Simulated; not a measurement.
**Run report: LiMg2, single-point calculation**

LiMg2 (P3m1, 3 atoms in the cell), computed with DFT, PBE, plane waves, PAW, no spin polarisation.

The structure derives from a Materials Project entry. Figures and captions count atoms from 1; the log counts them from 0 in places.

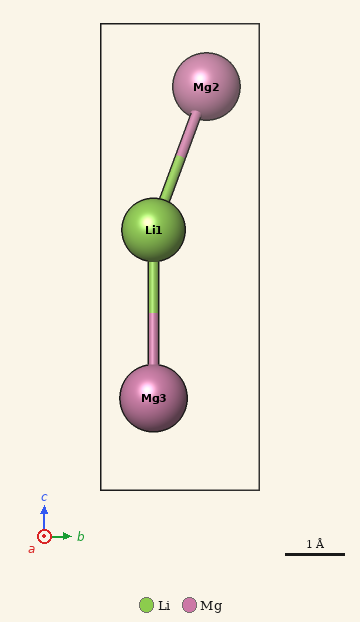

The input geometry (ball-and-stick view of the cell of the calculation, along the a axis; atoms are numbered from 1 in the order of the input).

## Input
```yaml
crystal:
  lattice:
    - [3.1244000808, 0.0, 0.0]
    - [-1.5622000404, 2.7058098415, 0.0]
    - [0.0, 0.0, 7.9572025635]
  atoms:
    - { symbol: Li, position: [0.6666666667, 0.3333333333, 0.557998303] }
    - { symbol: Mg, position: [0.3333333333, 0.6666666667, 0.865248724] }
    - { symbol: Mg, position: [0.6666666667, 0.3333333333, 0.1972541772] }
basis:
  ecutwfc: 420
  ecutrho_ratio: 12
kpoints:
  mp_grid: { grid: [12, 12, 4], shift: [0.5, 0.5, 0.5] }
hamiltonian:
  xc: pbe
scf:
  occupations: { method: gaussian, width: 0.1 }
output:
  forces: true
  eigenvalues: true
  stress: true
```

Command:
```bash
dft run input.yaml --threads 2 --pin off --max-ram 5120MiB --backend cpu --events-out ev --progress --plain --runs-dir out
```

## What the program printed
```
Warning: crystal.symmetry: narrowed to the stabiliser of the k-point mesh — unitary ops 6 → 2; excluded 4 operations that carry a point of the 12×12×4 mesh (shift [0.5, 0.5, 0.5]) off the mesh (the run samples exactly the mesh kpoints.mp_grid names, as under crystal.symmetry.detect: false, and its converged state has the mesh's symmetry, not the crystal's; ε∞, the Born charges and the force constants of a linear response (`dielectric:` by the response, `phonons.method: dfpt`) are averaged over those of the crystal's operations that the state keeps within a tolerance, where `mesh_tensors`, `unaveraged_element` or `gamma_mean_max_change_ev_ang2` stands beside them; a row that `dielectric.field_direction` solves alone is averaged likewise, with nothing beside; a Γ-centred mesh of equal divisions is mapped onto itself by every operation and keeps the whole group, as does a half-shifted one under kpoints.further_shifts: images)
Engine: dft, aarch64-unknown-linux-gnu
Pseudopotentials: kind: paw
Pseudopotential: Li, paw, valence charge 3, recommended cutoff 420 eV (normal), Li.paw
Pseudopotential: Mg, paw, valence charge 10, recommended cutoff 420 eV (normal), Mg.paw
Functional definition: PBE
  parameter kappa = 0.804
  parameter beta = 0.06672455060314922
  exchange = pbe_x(kappa = kappa, mu = beta*pi^2/3)
  correlation = pbe_c(beta = beta)
Crystal: 3 atoms, lattice volume = 67.270 Å³
Basis set: ecut = 420 eV, 1299 PW (Γ), exchange–correlation on 80×80×192 points (8 copies of the dense FFT grid, shifted against one another)
Bands: 16, of which v1, the nominal top of the filled ones, is band 12 counted from 1 (11 counted from 0)
Symmetry: 2 space group operations
k-points: 156 of 576 (time reversal used)
Non-local potential: Li, projectors of the file, l = 0: 3, l = 1: 2, l = 2: 1
Non-local potential: Mg, projectors of the file, l = 0: 3, l = 1: 2, l = 2: 1
PAW form: soft (Blöchl's): semilocal exchange-correlation on the pseudo side does not see the compensation charge
PAW one-centre angular grid: Li, 110 points (default); XC on 64 Gauss nodes
PAW one-centre angular grid: Mg, 110 points (default); XC on 64 Gauss nodes
Initial density: superposition of atomic densities (neutral atoms: chi_scale 0, normalization atom), corrected by the library's trained network
Initial wavefunctions: pseudopotential atomic-orbital guess
Functional: x = pbe(κ = 0.804, μ = 0.2195149727645171), c = pbe(β = 0.06672455060314922)
SCF iter   1: F=—  HF=-4052.203826 eV  |F-HF|=—  |Δ(HF+E_count)|=         —  Δρ=1.31e-3  dr2=1.11e-2  ethr=1.77e-3  ⟨swp⟩=5.0  Hψ=11799  notcnv=0
preconditioner: auto → none  [metal: Δε(μ)=0.009 eV  Ē_g=5.960 eV  σ=0.100 eV  W_gap=0.05  n_scr=4 (ndim 8)  ℏωp=10.1 eV  f_vac=0.000  D(μ)=1.15/eV (n_scr^D=4)  sad-step TF]
SCF iter   2: F=—  HF=-4052.202350 eV  |F-HF|=—  |Δ(HF+E_count)|=   1.48e-3  Δρ=8.98e-4  dr2=5.25e-3  ethr=4.82e-5  ⟨swp⟩=1.0  Hψ=3745  notcnv=0
SCF iter   3: F=—  HF=-4052.201567 eV  |F-HF|=—  |Δ(HF+E_count)|=   7.83e-4  Δρ=3.99e-4  dr2=1.92e-4  ethr=2.28e-5  ⟨swp⟩=1.4  Hψ=2534  notcnv=0
SCF iter   4: F=—  HF=-4052.201558 eV  |F-HF|=—  |Δ(HF+E_count)|=   9.53e-6  Δρ=2.28e-4  dr2=2.76e-4  ethr=8.35e-7  ⟨swp⟩=2.4  Hψ=3855  notcnv=0
SCF iter   5: F=—  HF=-4052.201514 eV  |F-HF|=—  |Δ(HF+E_count)|=   4.37e-5  Δρ=1.15e-4  dr2=1.69e-5  ethr=8.35e-7  ⟨swp⟩=1.5  Hψ=2556  notcnv=0
SCF iter   6: F=—  HF=-4052.201510 eV  |F-HF|=—  |Δ(HF+E_count)|=   4.09e-6  Δρ=1.60e-5  dr2=1.33e-6  ethr=7.33e-8  ⟨swp⟩=2.6  Hψ=4309  notcnv=0
SCF iter   7: F=-4052.201509 eV  HF=-4052.201509 eV  |F-HF|=8.13e-8  |Δ(HF+E_count)|=   2.43e-7  Δρ=1.15e-5  dr2=5.24e-8  ethr=4.35e-10  ⟨swp⟩=4.0  Hψ=8994  notcnv=0
SCF 1 converged in 7 iterations: F = -4052.201509 eV  dr2 = 5.24e-8
  greatest PAW one-centre occupation: 1.000 electrons in one spin orbital (limit 2), on the Mg atom at site 1 (counted from 0), in its partial waves of l = 0
SCF converged after 7 iterations
Free energy (F): -4052.201509 eV
Harris-Foulkes:  -4052.201509 eV  (|F-HF|=8.13e-8)
Internal energy: -4052.195589 eV  (E = F + TS)
E sigma→0 (E₀):  -4052.198549 eV
Entropy (-TS):   -0.005920 eV (-1.973 meV/atom)
Fermi energy:    4.140068 eV
--- Per-component energies (eV) ---
  E_band       = -827.742680
  E_kinetic    = 170.696651
  E_local      = -3815.115339  (includes V_loc(G=0)·N_el)
  E_nonlocal   = 158.218140
  E_hartree    = 1406.875169
  E_xc         = -66.818956
  E_vxc        = -86.169789  (∫ρ·V_xc dr)
  E_paw        = -606.025571  (= ΣΔE_a)
  E_vpaw       = -69.136094  (= ΣTr[D̂ρ^β])
  E_aug_tail   = 0.000001  (compensation charges beyond the density's cutoff)
  E_ewald      = -1300.025683
  E_smearing   = -0.005920  (= −TS)
  E_closure    = 0.000000  (closes the sum)
  Σ components = -4052.201509   (vs F -4052.201509, Δ=0.00e0)
--- Forces (eV/Å), atoms counted from 1 ---
  atom   1  Li    -0.00024868     0.00014357    -0.02274420
  atom   2  Mg     0.00071271    -0.00041148     0.04654449
  atom   3  Mg    -0.00046411     0.00026796    -0.02382364
  max |Σ_I F_I| component: 2.34e-5 eV/Å
--- Stress (GPa, compression-positive) ---
        0.291194      -0.286679      -0.015182
       -0.286679      -0.039834       0.008765
       -0.015182       0.008765      -0.139944
  P = ⅓ Tr σ = 0.0371 GPa (0.371 kbar)
--- Band table (eV; the first three rows and the last of 156) ---
  k-point 0: bands = ["-71.9485", "-71.7803", "-42.6122", "-38.7111", "-38.6844", "-38.6821", "-38.5351", "-38.5195", "-38.5176", "-2.1577", "-0.1138", "1.6296", "6.1454", "8.3861", "14.2644", "14.5554"]
  k-point 1: bands = ["-71.9485", "-71.7803", "-42.6122", "-38.7111", "-38.6844", "-38.6821", "-38.5351", "-38.5195", "-38.5176", "-2.0899", "-0.4819", "2.5573", "4.5527", "10.5450", "13.1787", "14.5579"]
  k-point 2: bands = ["-71.9481", "-71.7799", "-42.6108", "-38.7105", "-38.6891", "-38.6834", "-38.5345", "-38.5242", "-38.5188", "-1.8052", "0.2319", "1.9277", "6.4382", "8.6131", "11.8744", "13.1921"]
  k-point 155: bands = ["-71.9461", "-71.7778", "-42.6036", "-38.7117", "-38.7074", "-38.6903", "-38.5473", "-38.5317", "-38.5254", "1.8882", "3.3944", "3.8765", "4.9560", "5.8186", "6.9445", "9.9612"]
```

## Results in brief

```csv
quantity,value
outcome,converged
space group (tolerance 0.01 Å),P3m1 (156)
electrons treated,23
free energy,−4052.2015 eV
Fermi energy,4.140 eV
gap on the k-point mesh,none (metallic)
pressure,0.04 GPa
largest force (length of the vector),0.047 eV/Å
hardware,"2 threads of Arm Neoverse V1, 24 GiB of memory available, shared host"
wall time,6.2 s (CPU time 12 s)
peak memory,0.56 GiB
```

## Remarks

Settings chosen away from the usual ones: basis.ecutrho_ratio set to 12; kpoints.mp_grid.shift set to [0.5, 0.5, 0.5]. Warnings of the run: the k-point mesh lowers the symmetry that the run can use.
